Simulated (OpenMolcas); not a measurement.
## Multiconfigurational calculation, with input and output: V³⁺

V³⁺, among 6 point charges of −2.2 e at 1.72 Å, tetragonal octahedron (D4h), axial distortion 1.2, whose field is part of the energies. Computed at this level: state-averaged CASSCF, active space 2 electrons in the shell 3d, basis ANO-RCC-VDZP, DKH2 scalar Hamiltonian, spin-orbit coupling by RASSI with atomic mean-field integrals (OpenMolcas).

### Log (extracts)
```
--- SEWARD ---
Basis set label: V.ANO-RCC...5S4P2D1F.

      Electronic valence basis set:
      ------------------
      Associated Effective Charge  23.000000 au
      Associated Actual Charge     23.000000 au
      Nuclear Model: Point charge

      Shell  nPrim  nBasis  Cartesian Spherical Contaminant
         s      21       5        X
         p      15       4        X
         d      10       2                 X
         f       6       1                 X
                  Relativistic Douglas-Kroll-Hess integrals:
                    - DKH order of Hamiltonian: 2
                    - DKH order of Properties : 0
                  Atomic mean-field integrals
--- RASSCF ---
Wave function specifications:
      -----------------------------

      Number of closed shell electrons          18
      Number of electrons in active shells       2
      Max number of holes in RAS1 space          0
      Max nr of electrons in RAS3 space          0
      Number of inactive orbitals                9
      Number of active orbitals                  5
      Number of secondary orbitals              20
      Spin quantum number                      1.0
      State symmetry                             1
Orbital specifications:
      -----------------------

      Symmetry species                           1   2
                                                ag  au
      Frozen orbitals                            0   0
      Inactive orbitals                          3   6
      Active orbitals                            5   0
      RAS1 orbitals                              0   0
      RAS2 orbitals                              5   0
      RAS3 orbitals                              0   0
      Secondary orbitals                         7  13
      Deleted orbitals                           0   0
      Number of basis functions                 15  19
      Number of CSFs                            10
      Number of root(s) required                10
      Iter CI   SX   CI       RASSCF       Energy    max ROT     max BLB   max BLB  Level Ln srch  Step   QN
          iter iter root      energy       change     param      element    value   shift minimum  type update
 Nr of preliminary CI iterations:   1
        1   1    7    0  -957.73357033    0.00E+00  -3.15E-01*   5  11 2 -3.47E-01*  0.04   0.00    SX    NO
        2   1    7    0  -957.86346355   -1.30E-01*  1.03E-01*   6  12 2  1.42E-01*  0.23   0.00    SX    NO
        3   1    7    0  -957.87349282   -1.00E-02* -5.07E-02    5  11 2 -3.71E-02*  0.12   0.00    SX    NO
        4   1    6    0  -957.87486014   -1.37E-03*  2.32E-02    6  12 2  2.07E-02*  0.17   0.00    SX    NO
        5   1    6    0  -957.87518785   -3.28E-04* -7.34E-03    5  11 2 -8.99E-03*  0.15   0.68    QN   YES
        6   1    4    0  -957.87527721   -8.94E-05* -1.66E-04    5  11 2 -1.64E-04*  0.15   1.02    QN   YES
        7   1    3    0  -957.87527725   -3.60E-08* -4.09E-06    6  12 2  1.91E-05   0.15   1.02    QN   YES
        8   1    3    0  -957.87527725   -1.18E-10   6.35E-07    6  12 2  4.16E-06   0.15   1.23    QN   YES
      Convergence after  8 iterations
        9   1    3    0  -957.87527725   -6.59E-12   6.35E-07    4  10 2 -1.19E-07   0.15   1.23    QN   YES
      Natural orbitals and occupation numbers for root  1
      sym 1:   0.031069   0.968931  -0.000000   0.968931   0.031069
      Natural orbitals and occupation numbers for root  2
      sym 1:   0.794298   0.794298   0.205702   0.205702  -0.000000
      Natural orbitals and occupation numbers for root  3
      sym 1:   0.794298   0.205702  -0.000000   0.794298   0.205702
::    RASSCF root number  1 Total energy:   -957.94325673
::    RASSCF root number  2 Total energy:   -957.92396352
::    RASSCF root number  3 Total energy:   -957.92396352
::    RASSCF root number  4 Total energy:   -957.89523415
::    RASSCF root number  5 Total energy:   -957.89117075
::    RASSCF root number  6 Total energy:   -957.89117075
::    RASSCF root number  7 Total energy:   -957.84053037
::    RASSCF root number  8 Total energy:   -957.83243119
::    RASSCF root number  9 Total energy:   -957.83243119
::    RASSCF root number 10 Total energy:   -957.77862037
--- RASSCF ---
Wave function specifications:
      -----------------------------

      Number of closed shell electrons          18
      Number of electrons in active shells       2
      Max number of holes in RAS1 space          0
      Max nr of electrons in RAS3 space          0
      Number of inactive orbitals                9
      Number of active orbitals                  5
      Number of secondary orbitals              20
      Spin quantum number                      0.0
      State symmetry                             1
Orbital specifications:
      -----------------------

      Symmetry species                           1   2
                                                ag  au
      Frozen orbitals                            0   0
      Inactive orbitals                          3   6
      Active orbitals                            5   0
      RAS1 orbitals                              0   0
      RAS2 orbitals                              5   0
      RAS3 orbitals                              0   0
      Secondary orbitals                         7  13
      Deleted orbitals                           0   0
      Number of basis functions                 15  19
      Number of CSFs                            15
      Number of root(s) required                15
      Iter CI   SX   CI       RASSCF       Energy    max ROT     max BLB   max BLB  Level Ln srch  Step   QN
          iter iter root      energy       change     param      element    value   shift minimum  type update
 Nr of preliminary CI iterations:   1
        1   1    4    0  -957.80446513    0.00E+00   3.40E-02    4  11 1 -6.94E-03*  0.14   0.00    SX    NO
        2   1    6    0  -957.80518989   -7.25E-04* -1.33E-02    4  12 2 -1.38E-02*  0.11   0.00    SX    NO
        3   1    6    0  -957.80529177   -1.02E-04* -8.17E-03    6  11 2  5.32E-03*  0.13   0.00    SX    NO
        4   1    6    0  -957.80531991   -2.81E-05* -4.27E-03    4  12 2 -3.16E-03*  0.12   0.00    SX    NO
        5   1    5    0  -957.80532786   -7.95E-06*  1.50E-03    4  12 2  1.66E-03*  0.12   0.65    QN   YES
        6   1    4    0  -957.80533114   -3.28E-06*  1.23E-05    6  11 2  7.11E-06   0.12   1.01    QN   YES
        7   1    3    0  -957.80533114   -1.85E-10   4.52E-07    4   9 2  9.56E-07   0.12   1.03    QN   YES
      Convergence after  7 iterations
        8   1    3    0  -957.80533114   -1.71E-12   4.52E-07    4   9 2  1.67E-07   0.12   1.03    QN   YES
      Natural orbitals and occupation numbers for root  1
      sym 1:   0.064883   0.935117   0.000000   0.935117   0.064883
      Natural orbitals and occupation numbers for root  2
      sym 1:   0.018803   0.981197   0.018803   0.981197  -0.000000
      Natural orbitals and occupation numbers for root  3
      sym 1:  -0.000000   0.061220   0.061220   0.938780   0.938780
::    RASSCF root number  1 Total energy:   -957.88080729
::    RASSCF root number  2 Total energy:   -957.87888286
::    RASSCF root number  3 Total energy:   -957.85595822
::    RASSCF root number  4 Total energy:   -957.85595822
::    RASSCF root number  5 Total energy:   -957.85190781
::    RASSCF root number  6 Total energy:   -957.83172229
::    RASSCF root number  7 Total energy:   -957.83172229
::    RASSCF root number  8 Total energy:   -957.81617579
::    RASSCF root number  9 Total energy:   -957.81590733
::    RASSCF root number 10 Total energy:   -957.78815805
::    RASSCF root number 11 Total energy:   -957.78815805
::    RASSCF root number 12 Total energy:   -957.75820860
::    RASSCF root number 13 Total energy:   -957.75276287
::    RASSCF root number 14 Total energy:   -957.74784119
::    RASSCF root number 15 Total energy:   -957.62579626
--- RASSI ---
SPIN-FREE ENERGIES:
  (Shifted by EMIN (a.u.) =       -957.9432567272)

 SF State       Relative EMIN(au)   Rel lowest level(eV)    D:o, cm**(-1)      L_eff

     1             0.0000000000        0.0000000000              0.0000         2.9
     2             0.0192932104        0.5249950012           4234.3702         3.0
     3             0.0192932104        0.5249950012           4234.3702         3.0
     4             0.0480225799        1.3067609705          10539.7380         3.0
     5             0.0520859804        1.4173317315          11431.5514         2.8
     6             0.0520859804        1.4173317315          11431.5514         2.8
    11             0.0624494350        1.6993356955          13706.0667         2.8
    12             0.0643738687        1.7517022045          14128.4311         3.0
    13             0.0872985037        2.3755133027          19159.8069         2.5
    14             0.0872985037        2.3755133027          19159.8069         2.5
    15             0.0913489126        2.4857305449          20048.7689         3.1
     7             0.1027263611        2.7953266908          22545.8302         3.0
     9             0.1108255422        3.0157166339          24323.3950         1.4
     8             0.1108255422        3.0157166339          24323.3950         1.4
    16             0.1115344324        3.0350065202          24478.9784         4.0
    17             0.1115344324        3.0350065202          24478.9784         4.0
    18             0.1270809373        3.4580484691          27891.0419         3.5
    19             0.1273493992        3.4653536901          27949.9624         3.3
    20             0.1550986796        4.2204500759          34040.2255         3.6
    21             0.1550986796        4.2204500759          34040.2255         3.6
    10             0.1646363552        4.4799834515          36133.5034         1.2
    22             0.1850481298        5.0354161335          40613.3701         3.2
    23             0.1904938553        5.1836018729          41808.5687         3.3
    24             0.1954155363        5.3175276363          42888.7528         4.0
    25             0.3174604662        8.6385393629          69674.5188         1.7
     Dipole printing threshold changed to   1.00000000E+00
Eigenvalues of complex Hamiltonian:
   -----------------------------------
  (Shifted by EMIN (a.u.) =       -957.9432567272)

 SO State       Relative EMIN(au)   Rel lowest level(eV)    D:o, cm**(-1)     J-value

     1            -0.0001056594        0.0000000000              0.0000         3.0
     2            -0.0000576016        0.0013077183             10.5475         3.0
     3            -0.0000576016        0.0013077183             10.5475         3.0
     4             0.0189431023        0.5183432115           4180.7199         2.4
     5             0.0190266318        0.5206161649           4199.0526         2.5
     6             0.0192906307        0.5277999403           4256.9936         2.7
     7             0.0192906307        0.5277999403           4256.9936         2.7
     8             0.0195035790        0.5335945610           4303.7304         2.6
     9             0.0195706644        0.5354200469           4318.4539         2.7
    10             0.0480149857        1.3094294600          10561.2608         2.6
    11             0.0480149857        1.3094294600          10561.2608         2.6
    12             0.0480757349        1.3110825302          10574.5938         2.8
    13             0.0513163616        1.3992644748          11285.8291         2.0
    14             0.0515752374        1.4063088452          11342.6458         2.1
    15             0.0520752344        1.4199144556          11452.3824         2.2
    16             0.0520752344        1.4199144556          11452.3824         2.2
    17             0.0526312384        1.4350440952          11574.4112         2.0
    18             0.0526342616        1.4351263619          11575.0747         2.0
    19             0.0626716129        1.7082566039          13778.0187         2.1
    20             0.0643768458        1.7546583562          14152.2741         2.4
    21             0.0872696920        2.3776044363          19176.6730         2.0
    22             0.0872696920        2.3776044363          19176.6730         2.0
    23             0.0913155834        2.4876987485          20064.6436         2.9
    24             0.1026965929        2.7973917940          22562.4864         2.7
    25             0.1027232846        2.7981181115          22568.3446         2.5
    26             0.1027232846        2.7981181115          22568.3446         2.5
    27             0.1105081713        3.0099556703          24276.9297         1.2
    28             0.1105231000        3.0103619019          24280.2062         1.2
    29             0.1108296754        3.0187042443          24347.4917         1.7
    30             0.1108296754        3.0187042443          24347.4917         1.7
    31             0.1111570685        3.0276130634          24419.3462         1.3
    32             0.1111614271        3.0277316674          24420.3028         1.2
    33             0.1116107870        3.0399593730          24518.9259         3.7
    34             0.1116107870        3.0399593730          24518.9259         3.7
    35             0.1271490288        3.4627764713          27929.1758         2.9
    36             0.1273450590        3.4681107265          27972.1994         3.1
    37             0.1551027389        4.2234356752          34064.3060         2.8
    38             0.1551027389        4.2234356752          34064.3060         2.8
    39             0.1646564633        4.4834057585          36161.1061         1.8
    40             0.1646622179        4.4835623494          36162.3691         1.5
    41             0.1646622179        4.4835623494          36162.3691         1.5
Weights of the five most important spin-orbit-free states for each spin-orbit state.

 SO State  Total energy (au)           Spin-free states, spin, and weights
 -------------------------------------------------------------------------------------------------------
    1        -0.000106       1 1.0  0.9956    2 1.0  0.0020    3 1.0  0.0020    6 1.0  0.0002    5 1.0  0.0002
    2        -0.000058       1 1.0  0.9977    2 1.0  0.0014    3 1.0  0.0005    5 1.0  0.0002   14 0.0  0.0001
    3        -0.000058       1 1.0  0.9977    3 1.0  0.0014    2 1.0  0.0005    6 1.0  0.0002   13 0.0  0.0001
    4         0.018943       2 1.0  0.4983    3 1.0  0.4983    4 1.0  0.0021   12 0.0  0.0006    6 1.0  0.0003
    5         0.019027       3 1.0  0.4996    2 1.0  0.4996    5 1.0  0.0003    6 1.0  0.0003   18 0.0  0.0000
    6         0.019291       3 1.0  0.9968    1 1.0  0.0020    4 1.0  0.0011   13 0.0  0.0000   21 0.0  0.0000
    7         0.019291       2 1.0  0.9968    1 1.0  0.0020    4 1.0  0.0011   14 0.0  0.0000   20 0.0  0.0000
    8         0.019504       2 1.0  0.4997    3 1.0  0.4997    6 1.0  0.0003    5 1.0  0.0003   24 0.0  0.0000
    9         0.019571       2 1.0  0.4976    3 1.0  0.4976    1 1.0  0.0040    6 1.0  0.0003    5 1.0  0.0003
   10         0.048015       4 1.0  0.9980    3 1.0  0.0005    2 1.0  0.0005    7 1.0  0.0003   13 0.0  0.0003
   11         0.048015       4 1.0  0.9980    2 1.0  0.0005    3 1.0  0.0005    7 1.0  0.0003   14 0.0  0.0003
   12         0.048076       4 1.0  0.9978    3 1.0  0.0010    2 1.0  0.0010   22 0.0  0.0000    5 1.0  0.0000
```

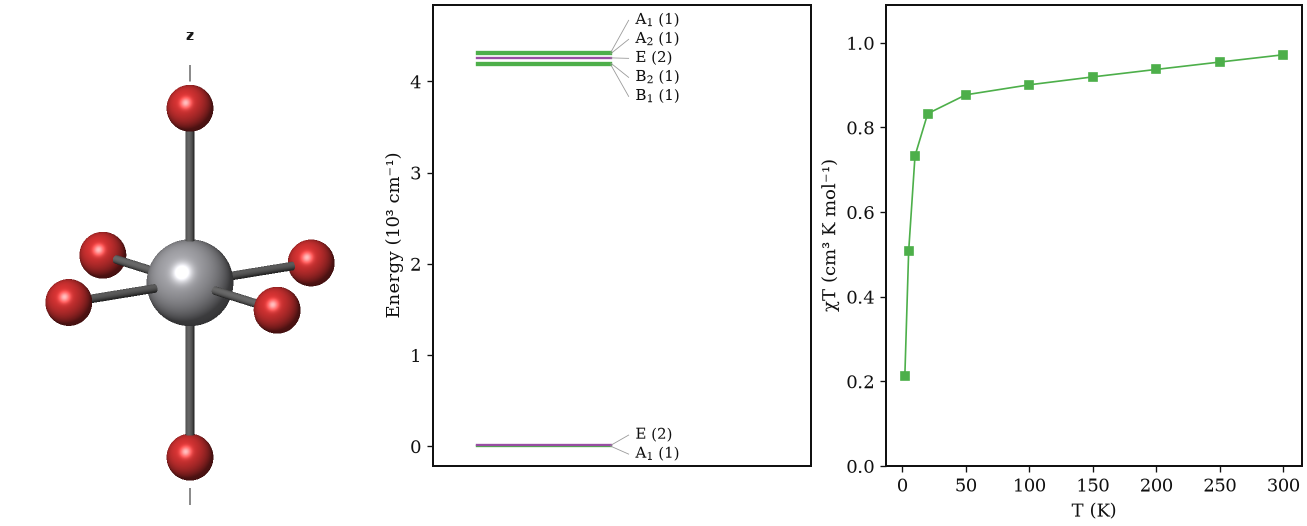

Figure 1. V³⁺ (3d²) among 6 point charges of −2.2 e at 1.72 Å, arranged as: tetragonal octahedron (D4h), axial distortion 1.2, with its levels and susceptibility. Labels give the representation in O, Td, D4 or D3 as the site allows (double group for half-integer spin) where it could be assigned and, in brackets, the degeneracy; spin-free states, where drawn, share the zero of the spin-orbit levels. Powder susceptibility by Van Vleck's formula. The ground level is A₁, non-degenerate, 100 % from states of spin multiplicity 3. The next level lies at 11 cm⁻¹ (E). χT is 0.214 cm³ K mol⁻¹ at 2 K and 0.972 at 300 K, an effective moment of 2.79 μB.

### Input file
```
&GATEWAY
Coord
1

V 0.0 0.0 0.0
Basis=ANO-RCC-VDZP
Group=XYZ
NoMove
AngMom=0.0 0.0 0.0
AMFI
XField
3 Angstrom 0
1.720000 0.000000 0.000000 -2.200000
0.000000 1.720000 0.000000 -2.200000
0.000000 0.000000 2.064000 -2.200000
&SEWARD
&RASSCF
FileOrb=start.orb
Symmetry=1
Spin=3
nActEl=2 0 0
Inactive=3 6
Ras2=5 0
CIRoot=10 10 1
SDav=10
CIMx=300
Iter=120 100
PrWF=0.3
OrbListing=Nothing
MaxOrb=0
SupSym
1
10 4 5 6 7 8 11 12 13 14 15
0
>>> COPY $Project.JobIph JOB001
&RASSCF
FileOrb=start.orb
Symmetry=1
Spin=1
nActEl=2 0 0
Inactive=3 6
Ras2=5 0
CIRoot=15 15 1
SDav=15
CIMx=300
Iter=120 100
PrWF=0.3
OrbListing=Nothing
MaxOrb=0
SupSym
1
10 4 5 6 7 8 11 12 13 14 15
0
>>> COPY $Project.JobIph JOB002
&RASSI
NrOfJobIphs=2 10 15
1 2 3 4 5 6 7 8 9 10
1 2 3 4 5 6 7 8 9 10 11 12 13 14 15
IphNames
JOB001
JOB002
EJob
SpinOrbit
DIPRint=1.0
SOCoupling=1000.0
Subsets=2
Property=9
'ANGMOM' 1 'ANGMOM' 2 'ANGMOM' 3 'MLTPL  1' 1 'MLTPL  1' 2 'MLTPL  1' 3
'AMFI' 1 'AMFI' 2 'AMFI' 3
SOProperty=3
'ANGMOM' 1 'ANGMOM' 2 'ANGMOM' 3
```

The file start.orb holds starting orbitals from an earlier step. A driver script formed the levels outside the program, from RASSI's spin-orbit matrix and the active-space energies, averaged over the components of each term or state.

### Results in brief

- outcome: converged
- energy of the lowest spin-free term: −957.94326 hartree
- energy of the lowest spin-orbit level: −957.94336 hartree
- largest spread among components of a term: 0.0 cm⁻¹
- hardware: 1 CPU thread, shared host
- wall time: 5.2 s

### Notes

Without dynamic correlation the splittings between terms come out too large, often by 20 to 50 %. Caveats: point charges lack covalency, field too small at true ligand charges.
